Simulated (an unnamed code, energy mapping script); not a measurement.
# MnSe: J from the energies of magnetic orders

Wanted: the magnetic order of MnSe, its couplings and an estimate of its ordering temperature, by PBE0.

Calculated with the unnamed code; PBE0; plane waves, collinear spin, no spin–orbit coupling.

The database entry behind the starting cell is an old determination (1938), so it need not match the best structure at ambient conditions.

## Step 1: The starting structure

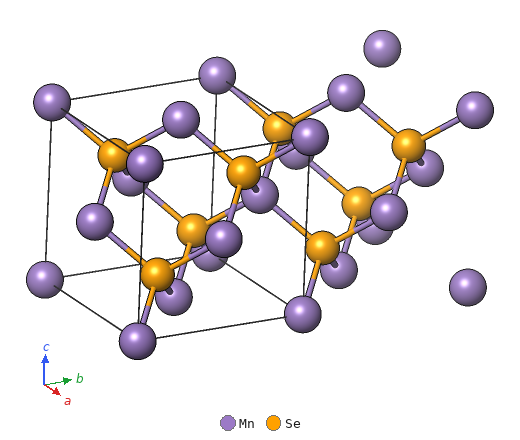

The starting structure, seen slightly off an axis (manganese light purple, selenium orange). 1×2×1 cells are drawn. This picture shows the conventional cell, with its axes. Bonds to atoms that aren't drawn are left out. Some periodic images of atoms are drawn too.

Structure file:

```cif
data_structure
_symmetry_space_group_name_H-M 'P 1'
_symmetry_Int_Tables_number 1
_cell_length_a 4.1154
_cell_length_b 4.1154
_cell_length_c 4.1154
_cell_angle_alpha 60.000
_cell_angle_beta 60.000
_cell_angle_gamma 60.000
_cell_volume 49.28
loop_
_atom_site_label
_atom_site_type_symbol
_atom_site_fract_x
_atom_site_fract_y
_atom_site_fract_z
_atom_site_occupancy
Mn1 Mn 0.00000 0.00000 0.00000 1
Se2 Se 0.25000 0.25000 0.25000 1
```

A hybrid functional removes part of the self-interaction of all shells with no element-specific parameter, at many times the cost.

## Step 2: Order 1: parallel, cell A of 4 atoms

Each cell gets its own parallel run on the same mesh, so that most of the mesh error cancels in the differences.

input.yaml reads:

```yaml
crystal:
  lattice:
    - [0.0, -2.91, -2.91]
    - [-2.91, 0.0, -2.91]
    - [2.91, 2.91, -5.82]
  atoms:
    - { symbol: Mn, position: [0.5, 0.5, 0.5], spin: 4.5 }
    - { symbol: Mn, position: [0.0, 0.0, 0.0], spin: 4.5 }
    - { symbol: Se, position: [0.125, 0.125, 0.625] }
    - { symbol: Se, position: [0.625, 0.625, 0.125] }
magnetization:
  spin_polarized: true
kpoints:
  mp_grid: { grid: [6, 6, 6] }
hamiltonian:
  xc: pbe0
scf:
  occupations: { method: fermi_dirac, width: 0.05 }
output:
  eigenvalues: true
```

Run with:

```
$ dft run input.yaml --threads 4 --pin off --max-ram 8192MiB --backend cpu --events-out ev --progress --plain --runs-dir out
```

Numbers of over 12 decimals in the logs are rounded to 6 here.

Log:

```text
Engine: dft, aarch64-unknown-linux-gnu
Pseudopotentials: kind: paw
Pseudopotential: Mn, paw, valence charge 15, recommended cutoff 420 eV (normal), Mn.paw
Pseudopotential: Se, paw, valence charge 16, recommended cutoff 420 eV (normal), Se.paw
Functional definition: PBE0
  parameter a = 0.25
  parameter kappa = 0.804
  parameter beta = 0.066725
  exchange = (1 - a)*pbe_x(kappa = kappa, mu = beta*pi^2/3) + a*exact_x
  correlation = pbe_c(beta = beta)
Crystal: 4 atoms, lattice volume = 98.569 Å³
Basis set: ecut = 420 eV, 1901 PW (Γ)
Bands: 43, of which v1, the nominal top of the filled ones, is band 31 counted from 1 (30 counted from 0)
Symmetry: 12 space group operations
Space group: F-43m (ITA 216), of the structure as read, at distance tolerance 4.6e-5 Å
Magnetic group: BNS 216.74 (UNI 1576), of the structure as read, at distance tolerance 4.6e-5 Å
k-points: 32 of 216 (time reversal used)
Non-local potential: Mn, projectors of the file, l = 0: 3, l = 1: 2, l = 2: 3, l = 3: 1
Non-local potential: Se, projectors of the file, l = 0: 2, l = 1: 2, l = 2: 3, l = 3: 1
PAW form: soft (Blöchl's): semilocal exchange-correlation on the pseudo side does not see the compensation charge
PAW frozen core: Mn, regenerated for the run's functional, and the local potential with it (the file was generated under x = pbe(κ = 0.804, μ = 0.219515), c = pbe(β = 0.066725))
PAW frozen core: Se, regenerated for the run's functional, and the local potential with it (the file was generated under x = pbe(κ = 0.804, μ = 0.219515), c = pbe(β = 0.066725))
PAW one-centre angular grid: Mn, 590 points (default); XC on 64 Gauss nodes
PAW one-centre angular grid: Se, 590 points (default); XC on 64 Gauss nodes
Initial density: superposition of atomic densities (chi_scale 0.1, normalization cell, long waves kept (reshape's long-wave potential 0.00 eV rms))
Starting moments: Σ|m| = 9 μB on 2 of 4 sites
Initial wavefunctions: pseudopotential atomic-orbital guess
Functional: x = pbe(κ = 0.804, μ = 0.219515), c = pbe(β = 0.066725), warm-up for x = 0.75 pbe(κ = 0.804, μ = 0.219515) + 0.25 exact, c = pbe(β = 0.066725)
SCF iter   1: F=—  HF=-18745.720081 eV  |F-HF|=—  |Δ(HF+E_count)|=         —  Δρ=2.72e-1 (↑6.95e-2 ↓2.72e-1)  dr2=1.22e2  dr2_m=1.15e1  M=3.677 μB ∫|m|=4.636 μB  β_m=0.30  ethr=1.00e-1  ⟨swp⟩=7.1  Hψ=7721  notcnv=0
preconditioner: auto → Kerker (q_TF=auto, 2.525 Å⁻¹)  [metal: Δε(μ)=0.013 eV  Ē_g=8.969 eV  σ=0.050 eV  W_gap=0.07  n_scr=28 (ndim 8)  ℏωp=19.1 eV  f_vac=0.037  D(μ)=12.57/eV (n_scr^D=178)]
spin=Collinear: Kerker preconditioning applied to the charge; magnetization (m = ρ↑ − ρ↓) channel mixes plain (no charge-response kernel on spin).
iter 2 solved again at ethr=6.44e-3 eV; its pass at ethr=1.00e-1 eV (dr2=4.00e0 eV) is discarded
SCF iter   2: F=—  HF=-18737.582376 eV  |F-HF|=—  |Δ(HF+E_count)|=    8.14e0  Δρ=5.54e-2 (↑4.20e-2 ↓5.54e-2)  dr2=3.99e0  dr2_m=4.83e-1  M=9.110 μB ∫|m|=9.111 μB  β_m=1.00  ethr=6.44e-3  ⟨swp⟩=3.1  Hψ=12011  notcnv=0
SCF iter   3: F=—  HF=-18736.967633 eV  |F-HF|=—  |Δ(HF+E_count)|=   6.15e-1  Δρ=3.06e-2 (↑1.66e-2 ↓3.06e-2)  dr2=9.73e-1  dr2_m=1.20e-1  M=9.524 μB ∫|m|=9.527 μB  β_m=1.00  ethr=6.43e-3  ⟨swp⟩=3.3  Hψ=6549  notcnv=0  defer=2
SCF iter   4: F=—  HF=-18736.933926 eV  |F-HF|=—  |Δ(HF+E_count)|=   3.37e-2  Δρ=1.73e-2 (↑1.73e-2 ↓7.77e-3)  dr2=5.63e-1  dr2_m=3.30e-2  M=9.492 μB ∫|m|=9.499 μB  β_m=0.30  ethr=1.57e-3  ⟨swp⟩=4.1  Hψ=8028  notcnv=0  defer=2
Mixer restart at iter 4: flushing history
spin-set hold released at iteration 4 (site moments contracting): the magnetisation degrees of freedom join the quasi-Newton model from the next iteration; the mixer history was flushed
SCF iter   5: F=—  HF=-18736.956779 eV  |F-HF|=—  |Δ(HF+E_count)|=   2.29e-2  Δρ=8.12e-3 (↑8.12e-3 ↓5.81e-3)  dr2=1.07e-1  dr2_m=2.37e-2  M=9.608 μB ∫|m|=9.613 μB  β_m=0.46  ethr=9.07e-4  ⟨swp⟩=3.5  Hψ=6150  notcnv=0
SCF iter   6: F=—  HF=-18737.083859 eV  |F-HF|=—  |Δ(HF+E_count)|=   1.27e-1  Δρ=4.48e-3 (↑4.48e-3 ↓4.29e-3)  dr2=4.04e-2  dr2_m=1.07e-2  M=9.691 μB ∫|m|=9.696 μB  β_m=0.62  ethr=1.73e-4  ⟨swp⟩=3.5  Hψ=6051  notcnv=0
SCF iter   7: F=—  HF=-18737.109032 eV  |F-HF|=—  |Δ(HF+E_count)|=   2.52e-2  Δρ=1.26e-3 (↑1.11e-3 ↓1.26e-3)  dr2=8.02e-3  dr2_m=3.94e-4  M=9.759 μB ∫|m|=9.764 μB  β_m=0.81  ethr=6.52e-5  ⟨swp⟩=3.3  Hψ=6179  notcnv=0  defer=1
SCF iter   8: F=—  HF=-18737.113082 eV  |F-HF|=—  |Δ(HF+E_count)|=   4.05e-3  Δρ=5.64e-4 (↑4.57e-4 ↓5.64e-4)  dr2=1.55e-3  dr2_m=5.19e-5  M=9.758 μB ∫|m|=9.763 μB  β_m=0.91  ethr=1.29e-5  ⟨swp⟩=3.2  Hψ=6210  notcnv=0  defer=4
[...]
SCF 1 converged in 17 iterations: F = -18737.114718 eV  dr2 = 5.92e-11
  greatest PAW one-centre occupation: 1.003 electrons in one spin orbital (limit 2), on the Mn atom at site 1 (counted from 0), in its partial waves of l = 1
Initial density: handed on by an earlier stage of this run
Starting moments: Σ|m| = 9 μB on 2 of 4 sites; this step starts from the density that it was given
Initial wavefunctions: those handed on with the density
Functional: x = 0.75 pbe(κ = 0.804, μ = 0.219515) + 0.25 exact, c = pbe(β = 0.066725)
Frozen-core exchange: fock
[...]
preconditioner: auto → none  [insulator: Δε(μ)=1.296 eV  Ē_g=11.877 eV  σ=0.050 eV  W_gap=1.00  n_scr=28 (ndim 8)  ℏωp=19.1 eV  f_vac=0.124  D(μ)=0.00/eV (n_scr^D=0)]
[...]
SCF 2 converged in 6 iterations: F = -18741.194415 eV  dr2 = 9.28e-8
  greatest PAW one-centre occupation: 1.005 electrons in one spin orbital (limit 2), on the Mn atom at site 1 (counted from 0), in its partial waves of l = 1
hybrid outer 1: dexx = +1.224e-1 eV, tail = 1.14e-1 eV
Frozen-core exchange: fock
[...]
preconditioner: auto → none  [insulator: Δε(μ)=2.214 eV  Ē_g=11.993 eV  σ=0.050 eV  W_gap=1.00  n_scr=28 (ndim 8)  ℏωp=19.1 eV  f_vac=0.132  D(μ)=0.00/eV (n_scr^D=0)]
[...]
SCF 3 stopped early in 4 iterations: F = -18741.341050 eV  dr2 = 2.22e-4
hybrid outer 2: dexx = +6.739e-3 eV, tail = 1.74e-3 eV, Δε = 6.05e-1 eV (about 1.24e-1 eV left of the loop's levels)
Frozen-core exchange: fock
SCF iter   1: F=—  HF=-18741.340023 eV  |F-HF|=—  |Δ(HF+E_count)|=         —  Δρ=1.53e-4 (↑1.43e-4 ↓1.53e-4)  dr2=5.36e-5  dr2_m=1.66e-5  M=10.000 μB ∫|m|=10.002 μB  β_m=0.30  ethr=1.30e-5  ⟨swp⟩=2.3  Hψ=5527  notcnv=0
preconditioner: auto → none  [insulator: Δε(μ)=2.218 eV  Ē_g=12.011 eV  σ=0.050 eV  W_gap=1.00  n_scr=28 (ndim 8)  ℏωp=19.1 eV  f_vac=0.134  D(μ)=0.00/eV (n_scr^D=0)]
SCF iter   2: F=—  HF=-18741.340024 eV  |F-HF|=—  |Δ(HF+E_count)|=   1.12e-6  Δρ=4.64e-5 (↑4.64e-5 ↓4.14e-5)  dr2=3.89e-5  dr2_m=1.02e-6  M=10.000 μB ∫|m|=10.002 μB  β_m=0.61  ethr=2.83e-8  ⟨swp⟩=4.0  Hψ=6517  notcnv=0
SCF iter   3: F=—  HF=-18741.340025 eV  |F-HF|=—  |Δ(HF+E_count)|=   6.67e-7  Δρ=3.20e-5 (↑3.20e-5 ↓1.38e-5)  dr2=3.69e-5  dr2_m=3.36e-7  M=10.000 μB ∫|m|=10.002 μB  β_m=0.71  ethr=4.62e-9  ⟨swp⟩=3.2  Hψ=5573  notcnv=0  defer=2
SCF iter   4: F=—  HF=-18741.341367 eV  |F-HF|=—  |Δ(HF+E_count)|=   1.34e-3  Δρ=3.64e-5 (↑2.98e-5 ↓3.64e-5)  dr2=5.89e-7  dr2_m=8.61e-7  M=10.000 μB ∫|m|=10.002 μB  β_m=0.71  ethr=1.29e-9  ⟨swp⟩=4.2  Hψ=9133  notcnv=0
SCF iter   5: F=—  HF=-18741.341367 eV  |F-HF|=—  |Δ(HF+E_count)|=   1.79e-7  Δρ=9.21e-6 (↑9.21e-6 ↓7.02e-6)  dr2=4.72e-7  dr2_m=4.27e-8  M=10.000 μB ∫|m|=10.002 μB  β_m=0.82  ethr=3.43e-10  ⟨swp⟩=3.0  Hψ=5926  notcnv=0
SCF iter   6: F=—  HF=-18741.341367 eV  |F-HF|=—  |Δ(HF+E_count)|=   1.86e-8  Δρ=4.39e-6 (↑4.39e-6 ↓1.44e-6)  dr2=4.28e-7  dr2_m=4.18e-9  M=10.000 μB ∫|m|=10.002 μB  β_m=0.81  ethr=1.16e-10  ⟨swp⟩=3.0  Hψ=5264  notcnv=0
SCF iter   7: F=-18741.341370 eV  HF=-18741.341370 eV  |F-HF|=1.92e-9  |Δ(HF+E_count)|=   2.73e-6  Δρ=1.03e-5 (↑1.03e-5 ↓7.62e-6)  dr2=3.34e-8  dr2_m=6.68e-8  M=10.000 μB ∫|m|=10.002 μB  ethr=3.42e-11  ⟨swp⟩=5.0  Hψ=9336  notcnv=0
SCF 4 converged in 7 iterations: F = -18741.341370 eV  dr2 = 3.34e-8
hybrid outer 3: dexx = +3.131e-5 eV, tail = 5.27e-7 eV, magnetization grown 1.0121 times (not accepted), Δε = 1.69e-2 eV (about 8.78e-4 eV left of the loop's levels)
Frozen-core exchange: fock
SCF iter   1: F=—  HF=-18741.341370 eV  |F-HF|=—  |Δ(HF+E_count)|=         —  Δρ=1.23e-5 (↑1.23e-5 ↓9.47e-6)  dr2=1.75e-8  dr2_m=9.92e-8  M=10.000 μB ∫|m|=10.002 μB  β_m=0.30  ethr=4.25e-9  ⟨swp⟩=4.7  Hψ=5776  notcnv=0
preconditioner: auto → none  [insulator: Δε(μ)=2.217 eV  Ē_g=12.013 eV  σ=0.050 eV  W_gap=1.00  n_scr=28 (ndim 8)  ℏωp=19.1 eV  f_vac=0.134  D(μ)=0.00/eV (n_scr^D=0)]
iter 2 solved again at ethr=1.45e-12 eV; its pass at ethr=2.64e-11 eV (dr2=9.00e-10 eV) is discarded
SCF iter   2: F=-18741.341370 eV  HF=-18741.341370 eV  |F-HF|=6.58e-10  |Δ(HF+E_count)|=   2.28e-8  Δρ=1.38e-6 (↑1.38e-6 ↓1.35e-6)  dr2=2.95e-9  dr2_m=1.23e-9  M=10.000 μB ∫|m|=10.002 μB  ethr=1.55e-12 (applied; sched 1.45e-12)  ⟨swp⟩=3.1  Hψ=12581  notcnv=0
SCF 5 converged in 2 iterations: F = -18741.341370 eV  dr2 = 2.95e-9
hybrid outer 4: dexx = +9.263e-9 eV, tail = 1.08e-8 eV, Δε = 3.16e-4 eV (about 1.08e-4 eV left of the loop's levels)
this state was not tested for a lower state beside it, because the functional holds exact exchange (a hybrid, or Hartree-Fock), whose exchange loop this test does not read (fock_operator); the stability check (scf.self_checks: high) cannot read this state: a pseudopotential is PAW: the check reads norm-conserving sets alone
hybrid SCF converged: 4 outer / 19 inner (+17 warm-up), last move |dexx| = 9.26e-9 eV, tail = 1.08e-8 eV
Magnetization: 10.0000 μB (36.0000 up, 26.0000 down)
Absolute magnetization: 10.0001 μB (∫|ρ↑−ρ↓|, with the PAW one-centre terms)
Spin contamination: 0.0282 ħ² per cell (⟨S²⟩ above its minimum at these occupations)
Per-site moments (μB) at R_I (Å): [(4.431785, 1.039555), (4.431785, 1.039555), (0.051487, 1.039555), (0.051487, 1.039555)]
Free energy (F): -18741.341370 eV
Frozen-core exchange: fock
Harris-Foulkes:  -18741.341370 eV  (|F-HF|=6.58e-10)
Internal energy: -18741.341370 eV  (E = F + TS)
E sigma→0 (E₀):  -18741.341370 eV
Fermi energy:    8.474092 eV
--- Per-component energies (eV) ---
  E_band       = -1676.451859
  E_kinetic    = 834.555760
  E_local      = -10268.726662  (includes V_loc(G=0)·N_el)
  E_nonlocal   = -685.003342
  E_hartree    = 4658.554892
  E_xc         = -331.399176
  E_vxc        = -370.083829  (∫ρ·V_xc dr)
  E_exx        = -296.601615  (= α·E_x^exact, valence–valence)
  E_paw        = -6241.429023  (= ΣΔE_a)
  E_vpaw       = 88.899760  (= ΣTr[D̂ρ^β])
  E_aug_tail   = -0.001282  (compensation charges beyond the density's cutoff)
  E_ewald      = -6408.703058
  E_core_change = -2.587866  (= ΣΔE_core)
  E_smearing   = -0.000000  (= −TS)
  E_closure    = -0.000000  (closes the sum)
  Σ components = -18741.341370   (vs F -18741.341370, Δ=0.00e0)
--- Band table (eV; the first three rows and the last of 64) ---
  k-point 0 ↑: bands = [... 27 lower, 2.3497, 2.4143, 2.4143, 2.6418, 6.2386, 6.2386, 7.3674, 7.3674, ... 8 higher]
  k-point 1 ↑: bands = [... 27 lower, 2.3469, 2.4004, 2.4004, 2.9356, 6.3091, 6.3091, 6.7714, 7.2819, ... 8 higher]
  k-point 2 ↑: bands = [... 27 lower, 2.3430, 2.3710, 2.3710, 3.6527, 5.6967, 6.5029, 6.5029, 7.0592, ... 8 higher]
  k-point 31 ↓: bands = [... 27 lower, 10.1752, 10.9739, 10.9739, 11.3563, 11.3563, 12.0849, 12.0849, 12.3969, ... 8 higher]
```

It took 3.2 min on 4 threads of Arm Neoverse V1, shared host; peak memory 4.3 GiB.

Spin moment in the sphere by atom:

```
atom  spin moment in the sphere (μB)
 Mn1                            4.43
 Mn2                            4.43
 Se3                            0.05
 Se4                            0.05
```

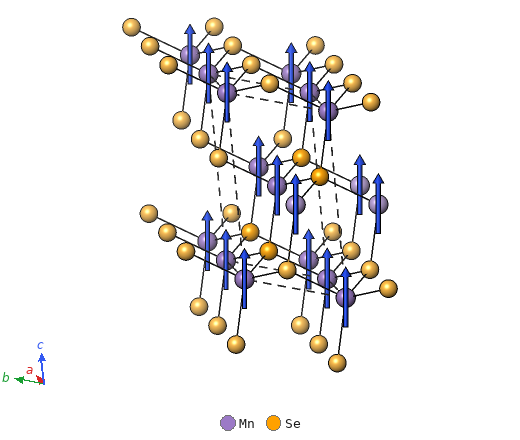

Spin moment in the sphere as arrows, the longest 4.43 μB. Up and down stand for the sign. Arrows give size and sign along the axis of quantisation, drawn up and down the page. 2×1×1 cells are drawn. Some periodic images of atoms are drawn too.

The run ends ferromagnetic.

## Step 3: Compensated +− start in cell A (4 atoms)

This order reverses 6 of the 12 neighbours at 4.12 Å and 6 of the 6 neighbours at 5.82 Å, counted for an average magnetic atom.

Changes to input.yaml since step 2:

```diff
@@ -7,3 +7,3 @@
     - { symbol: Mn, position: [0.5, 0.5, 0.5], spin: 4.5 }
-    - { symbol: Mn, position: [0.0, 0.0, 0.0], spin: 4.5 }
+    - { symbol: Mn, position: [0.0, 0.0, 0.0], spin: -4.5 }
     - { symbol: Se, position: [0.125, 0.125, 0.625] }
```

Log:

```text
[...]
Crystal: 4 atoms, lattice volume = 98.569 Å³
Basis set: ecut = 420 eV, 1901 PW (Γ)
Bands: 43, of which v1, the nominal top of the filled ones, is band 31 counted from 1 (30 counted from 0)
Symmetry: 6 space group operations
[...]
k-points: 32 of 216 (time reversal used)
[...]
Starting moments: Σ|m| = 9 μB on 2 of 4 sites
Starting magnetic order: antiferromagnet; a translation exchanges its spin sublattices: spin-degenerate at every k-point
[...]
the translation (0.5, 0.5, 0.5) carries every atom to within crystal.symmetry.tolerance of an atom of its element with the starting moment reversed, but both spin channels are solved: under a hybrid functional one channel is solved only on norm-conserving pseudopotentials (hamiltonian.pseudopotentials.kind)
SCF iter   1: F=—  HF=-18746.023582 eV  |F-HF|=—  |Δ(HF+E_count)|=         —  Δρ=1.92e-1 (↑1.92e-1 ↓1.92e-1)  dr2=1.16e2  dr2_m=1.03e1  M=0.000 μB ∫|m|=4.659 μB  β_m=0.30  ethr=1.00e-1  ⟨swp⟩=7.0  Hψ=7824  notcnv=0
[...]
SCF iter  10: F=-18737.511850 eV  HF=-18737.511852 eV  |F-HF|=2.59e-6  |Δ(HF+E_count)|=   4.32e-5  Δρ=5.63e-5 (↑1.95e-5 ↓5.63e-5)  dr2=3.31e-6  dr2_m=9.16e-7  M=0.000 μB ∫|m|=9.170 μB  ethr=1.79e-7  ⟨swp⟩=3.4  Hψ=5416  notcnv=0
SCF 1 stopped early in 10 iterations: F = -18737.511850 eV  dr2 = 3.31e-6
[...]
Frozen-core exchange: fock
SCF iter   1: F=—  HF=-18741.346775 eV  |F-HF|=—  |Δ(HF+E_count)|=         —  Δρ=1.40e-2 (↑1.40e-2 ↓1.40e-2)  dr2=1.10e-1  dr2_m=1.69e-1  M=0.000 μB ∫|m|=9.559 μB  β_m=0.30  ethr=5.34e-8  ⟨swp⟩=10.5  Hψ=16166  notcnv=0
[...]
SCF iter   5: F=-18741.508593 eV  HF=-18741.508639 eV  |F-HF|=4.65e-5  |Δ(HF+E_count)|=   3.25e-4  Δρ=9.99e-5 (↑9.99e-5 ↓9.99e-5)  dr2=5.00e-5  dr2_m=6.12e-7  M=0.000 μB ∫|m|=9.665 μB  ethr=5.34e-8  ⟨swp⟩=4.0  Hψ=9104  notcnv=0
SCF 2 stopped early in 5 iterations: F = -18741.508593 eV  dr2 = 5.00e-5
[...]
hybrid outer 1: dexx = +2.222e-1 eV, tail = 1.07e-3 eV
Frozen-core exchange: fock
SCF iter   1: F=—  HF=-18741.509547 eV  |F-HF|=—  |Δ(HF+E_count)|=         —  Δρ=1.23e-4 (↑1.23e-4 ↓9.65e-5)  dr2=1.18e-5  dr2_m=6.68e-6  M=0.000 μB ∫|m|=9.665 μB  β_m=0.30  ethr=8.63e-6  ⟨swp⟩=2.9  Hψ=5578  notcnv=0
[...]
SCF iter   6: F=-18741.509576 eV  HF=-18741.509576 eV  |F-HF|=1.97e-9  |Δ(HF+E_count)|=   3.48e-8  Δρ=1.66e-6 (↑1.66e-6 ↓1.20e-6)  dr2=3.35e-9  dr2_m=1.36e-9  M=0.000 μB ∫|m|=9.664 μB  ethr=1.79e-10  ⟨swp⟩=4.1  Hψ=5992  notcnv=0  defer=22
SCF 3 converged in 6 iterations: F = -18741.509576 eV  dr2 = 3.35e-9
[...]
Magnetization: 0.0000 μB (31.0000 up, 31.0000 down)
Absolute magnetization: 9.6675 μB (∫|ρ↑−ρ↓|, with the PAW one-centre terms)
[...]
Per-site moments (μB) at R_I (Å): [(4.370498, 1.039555), (-4.370498, 1.039555), (0.023477, 1.039555), (-0.023479, 1.039555)]
Free energy (F): -18741.509578 eV
Frozen-core exchange: fock
[...]
Internal energy: -18741.509578 eV  (E = F + TS)
E sigma→0 (E₀):  -18741.509578 eV
Fermi energy:    8.420147 eV
[...]
--- Band table (eV; the first three rows and the last of 64) ---
  k-point 0 ↑: bands = [... 27 lower, 4.5863, 5.9049, 6.7065, 6.7065, 10.0333, 11.2852, 11.2852, 11.7895, ... 8 higher]
  k-point 1 ↑: bands = [... 27 lower, 4.5787, 5.6642, 6.7048, 6.7048, 10.3212, 11.2966, 11.2966, 11.8162, ... 8 higher]
  k-point 2 ↑: bands = [... 27 lower, 4.5635, 5.1922, 6.7017, 6.7017, 10.9264, 11.3183, 11.3183, 11.8556, ... 8 higher]
  k-point 31 ↓: bands = [... 27 lower, 3.5514, 4.1159, 4.7420, 4.9583, 10.3685, 10.8864, 11.3763, 11.5627, ... 8 higher]
```

It took 2.4 min on 4 threads; peak memory 4.2 GiB; 9.3 min of CPU time.

Spin moment in the sphere by atom:

```
atom  spin moment in the sphere (μB)
 Mn1                            4.37
 Mn2                           -4.37
 Se3                            0.02
 Se4                           -0.02
```

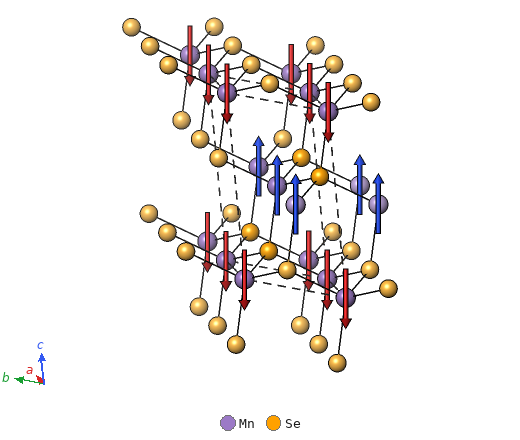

Spin moment in the sphere as arrows, the longest 4.37 μB. Up and down stand for the sign. Arrows give size and sign along the axis of quantisation, drawn up and down the page. The two directions have two colours. 2×1×1 cells are drawn. Some periodic images of atoms are drawn too.

The run ends antiferromagnetic, 84.10 meV a magnetic atom below the parallel order of its cell.

[end of part 1 of 2]

[Logs and program files are shortened in this print: banners, set-up blocks, solver, clock and traceback lines can be left out without a mark of their own.]

[Logs are printed without paths, hosts, clocks, repeated set-up lines and the standing remarks that a program may print on its own settings, such as how far it seeks lower states.]

[Hosts, paths, dates, database ids (printed as entryN), source tags and the programs' standing remarks are cut or masked in the printed files.]

[Where a cell is said to come from a database of computed structures, the database is the Materials Project.]
